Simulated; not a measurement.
**Two runs on MgO$_{2}$**

System: MgO$_{2}$ (P1, 3 atoms in the cell).
Method of the first run: DFT PBEsol, scalar-relativistic, plane waves, PAW, no spin polarisation.

The structure derives from a Materials Project entry. Text and figures count atoms from 1; the logs count them from 0 in places.

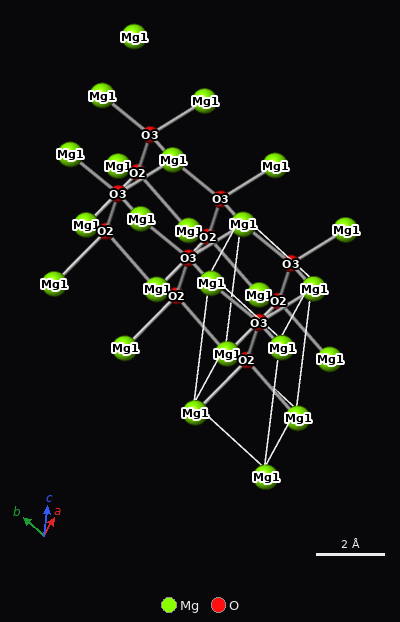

**Figure 1.** The structure as given in the input (ball-and-stick view of the cell of the calculation, set on other vectors, repeated 2 × 3 × 1, seen at an oblique angle; atoms are numbered from 1 in the order of the input). An atom can appear more than once, as a periodic image. Near neighbours in the periodic cell (some may lie outside the picture): Mg has 6 O at 1.89 to 2.33 Å; O has 3 Mg at 1.89 to 2.33 Å and 1 O at 1.49 Å.

### Input, the first run
```yaml
crystal:
  lattice:
    - [1.604761016, 0.9265092046, 3.4939788749]
    - [-1.604761016, 0.9265092046, 3.4939788749]
    - [0.0, -1.8530184092, 3.4939788749]
  atoms:
    - { symbol: Mg, position: [-0.0885833203, -0.0004572038, 0.0317991935] }
    - { symbol: O, position: [0.428786, 0.428786, 0.428786] }
    - { symbol: O, position: [0.571214, 0.571214, 0.571214] }
basis:
  ecutwfc: 420
kpoints:
  mp_grid: { grid: [12, 12, 12] }
hamiltonian:
  xc: pbesol
scf:
  occupations: { method: gaussian, width: 0.05 }
output:
  forces: true
  stress: true
  eigenvalues: true
```

Command:
```bash
dft run input.yaml --threads 1 --pin off --max-ram 2560MiB --backend cpu --events-out ev --progress --plain --runs-dir out
```

Hardware: 1 thread of Intel Xeon @ 2.70GHz, 189 GiB of memory available, shared host.

### Output, shortened to warnings, some set-up lines, iterations and results (the first run)
```
Basis set: ecut = 420 eV, 617 PW (Γ), exchange–correlation on 54×54×54 points (8 copies of the dense FFT grid, shifted against one another)
Symmetry: 1 space group operations
k-points: 868 of 1728 (time reversal used)
Initial density: superposition of atomic densities (neutral atoms: chi_scale 0, normalization atom), corrected by the library's trained network
[...]
SCF iter   1: F=—  HF=-3033.371803 eV  |F-HF|=—  |Δ(HF+E_count)|=         —  Δρ=1.27e-2  dr2=4.18e-2  ethr=1.77e-3  ⟨swp⟩=5.4  Hψ=70660  notcnv=0
SCF iter   2: F=—  HF=-3033.360616 eV  |F-HF|=—  |Δ(HF+E_count)|=   1.12e-2  Δρ=5.02e-3  dr2=4.16e-3  ethr=1.90e-4  ⟨swp⟩=2.0  Hψ=27967  notcnv=0
SCF iter   3: F=—  HF=-3033.359461 eV  |F-HF|=—  |Δ(HF+E_count)|=   1.15e-3  Δρ=1.54e-3  dr2=2.66e-4  ethr=1.89e-5  ⟨swp⟩=2.0  Hψ=20654  notcnv=0
SCF iter   4: F=—  HF=-3033.359621 eV  |F-HF|=—  |Δ(HF+E_count)|=   1.60e-4  Δρ=1.14e-3  dr2=2.93e-4  ethr=1.21e-6  ⟨swp⟩=2.1  Hψ=19509  notcnv=0
SCF iter   5: F=—  HF=-3033.359574 eV  |F-HF|=—  |Δ(HF+E_count)|=   4.67e-5  Δρ=1.70e-4  dr2=2.87e-6  ethr=1.21e-6  ⟨swp⟩=2.1  Hψ=16672  notcnv=0
SCF iter   6: F=—  HF=-3033.359585 eV  |F-HF|=—  |Δ(HF+E_count)|=   1.09e-5  Δρ=1.96e-5  dr2=4.78e-8  ethr=4.55e-10  ⟨swp⟩=3.9  Hψ=59378  notcnv=0
SCF iter   7: F=-3033.359585 eV  HF=-3033.359585 eV  |F-HF|=6.86e-9  |Δ(HF+E_count)|=   5.75e-8  Δρ=5.87e-6  dr2=4.27e-9  ethr=2.17e-10  ⟨swp⟩=2.8  Hψ=46769  notcnv=0
SCF 1 converged in 7 iterations: F = -3033.359585 eV  dr2 = 4.27e-9
SCF converged after 7 iterations
Free energy (F): -3033.359585 eV
Harris-Foulkes:  -3033.359585 eV  (|F-HF|=6.86e-9)
Internal energy: -3033.359585 eV  (E = F + TS)
E sigma→0 (E₀):  -3033.359585 eV
Fermi energy:    7.449395 eV
--- Per-component energies (eV) ---
  E_band       = -354.964790
  E_kinetic    = 425.486326
  E_local      = -2158.435284  (includes V_loc(G=0)·N_el)
  E_nonlocal   = 192.859967
  E_hartree    = 752.784058
  E_xc         = -174.519138
  E_vxc        = -224.340599  (∫ρ·V_xc dr)
  E_paw        = -584.648553  (= ΣΔE_a)
  E_vpaw       = -96.108299  (= ΣTr[D̂ρ^β])
  E_aug_tail   = 0.004871  (compensation charges beyond the density's cutoff)
  E_ewald      = -1487.021270
  E_core_change = 0.129438  (= ΣΔE_core)
  E_smearing   = -0.000000  (= −TS)
  E_closure    = -0.000000  (closes the sum)
  Σ components = -3033.359585   (vs F -3033.359585, Δ=0.00e0)
--- Forces (eV/Å), atoms counted from 1 ---
  atom   1  Mg     0.90998150     1.29000106     1.34006303
  atom   2  O     -0.40320241    -0.26530880    -0.12188559
  atom   3  O     -0.50677660    -1.02469240    -1.21818416
  max |Σ_I F_I| component: 6.72e-6 eV/Å
--- Stress (GPa, compression-positive) ---
       -2.221577      -2.672286      -0.009931
       -2.672287       5.634035       2.810524
       -0.009928       2.810525      -4.969183
  P = ⅓ Tr σ = -0.5189 GPa (-5.189 kbar)
```

The input of the second run differs as follows (lines with − go, lines with + come):
```diff
-    - { symbol: Mg, position: [-0.0885833203, -0.0004572038, 0.0317991935] }
+    - { symbol: Mg, position: [-0.0190804435, -0.0190804435, -0.0190804435] }
```

Predict how the results change.

With the same functional and potentials, the second run lies 52.9 meV per atom lower. The pressure goes from −0.52 to −3.24 GPa. The largest force goes from 2.071 to 1.199 eV/Å. The number of SCF iterations is the same. The irreducible k-points go from 868 to 189. On the same kind of shared host the second run took about 0.22 times as long.

### Output, shortened to warnings, some set-up lines, iterations and results (the second run)
```
Basis set: ecut = 420 eV, 617 PW (Γ), exchange–correlation on 54×54×54 points (8 copies of the dense FFT grid, shifted against one another)
Symmetry: 6 space group operations
k-points: 189 of 1728 (time reversal used)
Initial density: superposition of atomic densities (neutral atoms: chi_scale 0, normalization atom), corrected by the library's trained network
[...]
SCF iter   1: F=—  HF=-3033.531400 eV  |F-HF|=—  |Δ(HF+E_count)|=         —  Δρ=1.30e-2  dr2=4.44e-2  ethr=1.77e-3  ⟨swp⟩=5.3  Hψ=15223  notcnv=0
SCF iter   2: F=—  HF=-3033.519567 eV  |F-HF|=—  |Δ(HF+E_count)|=   1.18e-2  Δρ=5.20e-3  dr2=4.58e-3  ethr=2.02e-4  ⟨swp⟩=2.0  Hψ=6089  notcnv=0
SCF iter   3: F=—  HF=-3033.518272 eV  |F-HF|=—  |Δ(HF+E_count)|=   1.29e-3  Δρ=1.53e-3  dr2=2.81e-4  ethr=2.08e-5  ⟨swp⟩=2.0  Hψ=4506  notcnv=0
SCF iter   4: F=—  HF=-3033.518394 eV  |F-HF|=—  |Δ(HF+E_count)|=   1.22e-4  Δρ=1.04e-3  dr2=2.24e-4  ethr=1.28e-6  ⟨swp⟩=2.1  Hψ=4156  notcnv=0
SCF iter   5: F=—  HF=-3033.518373 eV  |F-HF|=—  |Δ(HF+E_count)|=   2.10e-5  Δρ=1.69e-4  dr2=2.72e-6  ethr=1.02e-6  ⟨swp⟩=2.2  Hψ=3618  notcnv=0
SCF iter   6: F=—  HF=-3033.518381 eV  |F-HF|=—  |Δ(HF+E_count)|=   7.77e-6  Δρ=1.89e-5  dr2=4.44e-8  ethr=4.55e-10  ⟨swp⟩=3.8  Hψ=12709  notcnv=0
SCF iter   7: F=-3033.518381 eV  HF=-3033.518381 eV  |F-HF|=6.51e-9  |Δ(HF+E_count)|=   4.62e-8  Δρ=5.50e-6  dr2=3.88e-9  ethr=2.02e-10  ⟨swp⟩=2.8  Hψ=9783  notcnv=0
SCF 1 converged in 7 iterations: F = -3033.518381 eV  dr2 = 3.88e-9
SCF converged after 7 iterations
Free energy (F): -3033.518381 eV
Harris-Foulkes:  -3033.518381 eV  (|F-HF|=6.51e-9)
Internal energy: -3033.518381 eV  (E = F + TS)
E sigma→0 (E₀):  -3033.518381 eV
Fermi energy:    7.460155 eV
--- Per-component energies (eV) ---
  E_band       = -354.913429
  E_kinetic    = 425.004015
  E_local      = -2147.523327  (includes V_loc(G=0)·N_el)
  E_nonlocal   = 192.752805
  E_hartree    = 747.694150
  E_xc         = -174.403766
  E_vxc        = -224.188968  (∫ρ·V_xc dr)
  E_paw        = -584.724669  (= ΣΔE_a)
  E_vpaw       = -96.351263  (= ΣTr[D̂ρ^β])
  E_aug_tail   = 0.004869  (compensation charges beyond the density's cutoff)
  E_ewald      = -1492.451897
  E_core_change = 0.129438  (= ΣΔE_core)
  E_smearing   = -0.000000  (= −TS)
  E_closure    = 0.000000  (closes the sum)
  Σ components = -3033.518381   (vs F -3033.518381, Δ=0.00e0)
--- Forces (eV/Å), atoms counted from 1 ---
  atom   1  Mg     0.00000000    -0.00000000     1.19869654
  atom   2  O     -0.00000000     0.00000000    -0.31730882
  atom   3  O      0.00000000    -0.00000000    -0.88139446
  max |Σ_I F_I| component: 6.75e-6 eV/Å
--- Stress (GPa, compression-positive) ---
       -1.353692       0.000000      -0.000000
        0.000000      -1.353692       0.000000
       -0.000000       0.000000      -6.998197
  P = ⅓ Tr σ = -3.2352 GPa (-32.352 kbar)
```

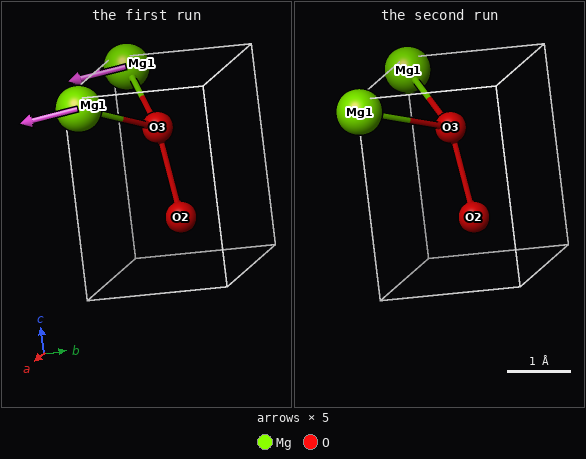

**Figure 2.** The two input geometries at one scale (ball-and-stick view of the reduced cell, seen slightly off an axis). The pink arrows on the first give the shifts of the atoms relative to the cell, magnified 5 times. Mg1 moves most: 0.20 Å. O stays in place. The cell stays as it was. Among the contacts that change: Mg1–O3 2.198 → 2.019 Å, Mg1–O2 2.049 → 2.208 Å.

### The two runs side by side

| quantity | the first run | the second run |
| --- | --- | --- |
| outcome | converged | converged |
| free energy per atom (eV) | −1011.1199 | −1011.1728 |
| gap on the mesh (eV) | 2.19 | 2.19 |
| pressure (GPa) | −0.52 | −3.24 |
| largest force (eV/Å) | 2.071 | 1.199 |
| SCF iterations | 7 | 7 |
| irreducible k-points | 868 | 189 |
| plane waves at Γ | 617 | 617 |
| wall time (shared host) | 31 s | 6.9 s |
